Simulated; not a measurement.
# SrTl(100) (Pm-3m bulk, 7 atomic planes (those closer than 0.6 Å count as one), 12 Å, Tl-terminated, slab composition Tl4Sr3): simulated STM

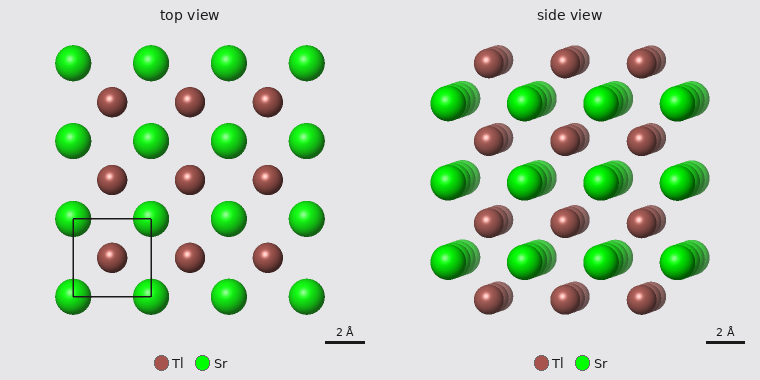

The relaxed structure from above and from the side.

The calculation used DFT PBE, scalar-relativistic, plane waves, PAW. Cutoff 420 eV, 15 × 15 k-points, Gaussian smearing 0.1 eV, dipole correction. The slab is a cut without reconstruction beyond its cell, at the source's lattice constants, with its lower half held fixed and the rest relaxed. No spin polarisation. Spin–orbit coupling is left out; with Tl it can shift levels and gaps. The run warns that the functional's potential is rough in the thin density of the vacuum, where the tip is; weak contrasts and barriers may feel it.

The STM signal is simulated in the Tersoff–Hamann approximation. Bias windows are sharp sums over the levels of the k mesh.

```cif
data_structure
_symmetry_space_group_name_H-M 'P 1'
_symmetry_Int_Tables_number 1
_cell_length_a 4.0320
_cell_length_b 4.0320
_cell_length_c 32.0960
_cell_angle_alpha 90.000
_cell_angle_beta 90.000
_cell_angle_gamma 90.000
_cell_volume 521.79
loop_
_atom_site_label
_atom_site_type_symbol
_atom_site_fract_x
_atom_site_fract_y
_atom_site_fract_z
_atom_site_occupancy
Tl1 Tl 0.50000 0.50000 0.31157 1
Sr1 Sr 0.00000 0.00000 0.37438 1
Tl2 Tl 0.50000 0.50000 0.43719 1
Sr2 Sr 0.00000 0.00000 0.50474 1
Tl3 Tl 0.50000 0.50000 0.57188 1
Sr3 Sr 0.00000 0.00000 0.63477 1
Tl4 Tl 0.50000 0.50000 0.69940 1
```

The last single point, restarted from the relaxation's density, took 3.2 min on 1 thread of Arm Neoverse V1 (shared host), peak memory 0.94 GiB.

## 1. One image

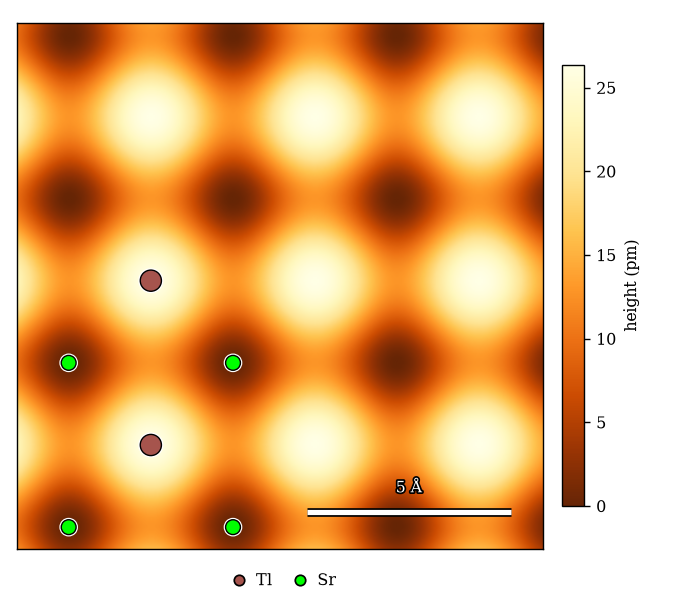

Constant-current image at a set point of 2.6 × 10⁻⁵ e/Å³ of this surface, sample bias +1.50 V. The atoms seen from above are drawn over one corner (deeper ones smaller).

Question: Assign the bright and dark features to the surface structure.

Answer: The brightest spots lie over the top Tl atoms; the darkest points are over the sites above the Sr atoms 2.1 Å below the top plane. The corrugation is 26 pm at a mean tip height of 5.0 Å.

## 2. Approach curves

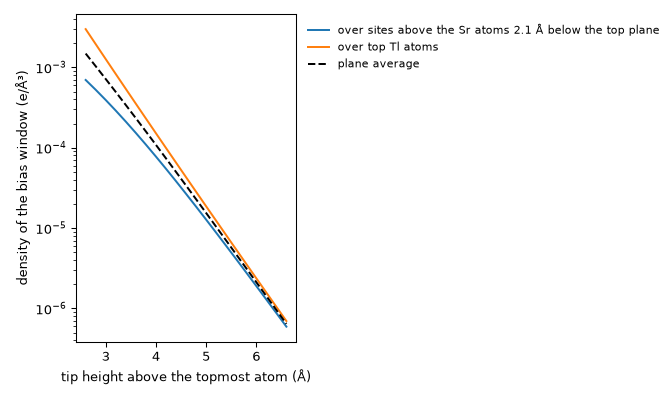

Approach curves over this surface at a sample bias of +1.00 V.

Question: Estimate the decay constant and the apparent barrier, and compare with the vacuum level, which the run puts 3.78 eV above zero bias.

Answer: Near 4 Å the plane average falls as exp(−1.92 z/Å), a factor of 6.8 per ångström, which gives an apparent barrier of 3.5 eV (0.952 eV Å² times the slope squared). The upper edge of the window lies 2.78 eV under the vacuum level. The apparent barrier is above 2.78 eV. At 4 Å the 0.50 eV of states nearest the upper edge carry 44 % of the density.

## 3. Barrier map

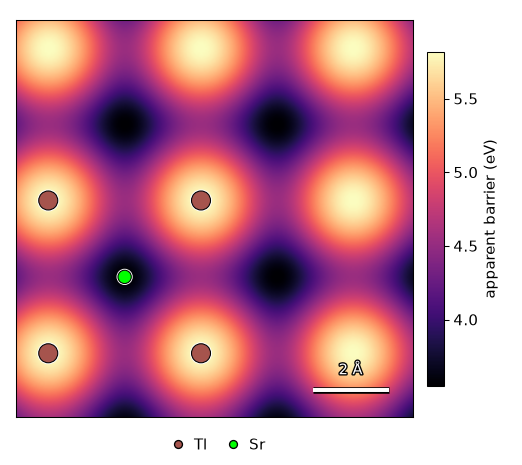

Map of the apparent barrier height, 0.952 eV Å² × (d ln I/dz)², 3.0 Å above this surface at −0.25 V; lighter colours are higher.

Question: Where is the apparent barrier highest and lowest, and over what range?

Answer: It is highest, 5.8 eV, over the top Tl atoms, and lowest, 3.6 eV, over the sites above the Sr atoms 2.1 Å below the top plane. The vacuum level lies 3.78 eV above zero bias. The high values lie on or round the bright spots: there the density falls fastest, as the corrugation dies out with height.
